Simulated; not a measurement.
# BP: the cost of one run

Method: DFT LDA, scalar-relativistic, plane waves, PAW.

3 further runs of the same task are left out: 3 set aside as unsound or not needed.

### Step 1. Starting point

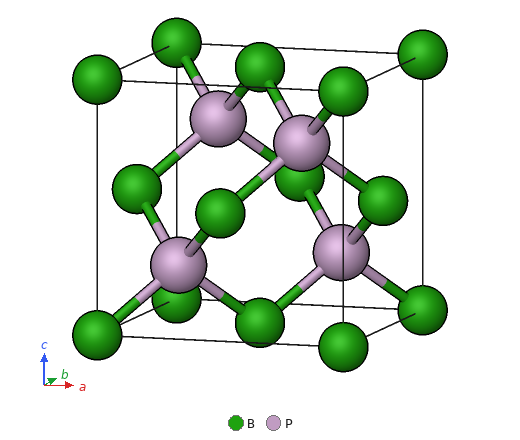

The starting structure, seen slightly off an axis (boron green, phosphorus pink). Atoms on the faces are drawn again on the opposite ones. The cell drawn here is the conventional one.

As a file:

```
B P
1.0
     0.00000    2.24523    2.24523
     2.24523    0.00000    2.24523
     2.24523    2.24523    0.00000
B P
1 1
Direct
  0.00000 0.00000 0.00000
  0.75000 0.75000 0.75000
```

This cell was relaxed beforehand with the same method: volume 11.32 Å³/atom, gap on the mesh 1.15 eV.

### Step 2. Relaxing at 50 GPa

At a set pressure the run lowers the enthalpy E + PV, so the energy alone may rise along the way.

File input.yaml:

```yaml
crystal:
  lattice:
    - [0.0, 2.2452319447, 2.2452319447]
    - [2.2452319447, 0.0, 2.2452319447]
    - [2.2452319447, 2.2452319447, 0.0]
  atoms:
    - { symbol: B, position: [0.0, 0.0, 0.0] }
    - { symbol: P, position: [0.75, 0.75, 0.75] }
basis:
  ecutwfc: 420
kpoints:
  mp_grid: { grid: [10, 10, 10] }
hamiltonian:
  xc: lda
scf:
  occupations: { method: fixed }
output:
  forces: true
  stress: true
  eigenvalues: true
relax:
  adjacent_minimum: "off"
  f_tol: 0.001
  max_steps: 60
  cell: { stress_tol: 0.02, p_target: 50.0 }
```

The run is started by

```sh
> dft run input.yaml --threads 1 --pin off --max-ram 3072MiB --backend cpu --events-out ev --progress --plain --runs-dir out
```

Q: Estimate wall time and peak memory on 1 thread of Arm Neoverse V2, shared host.

About 8 s, with a peak of 0.27 GiB.
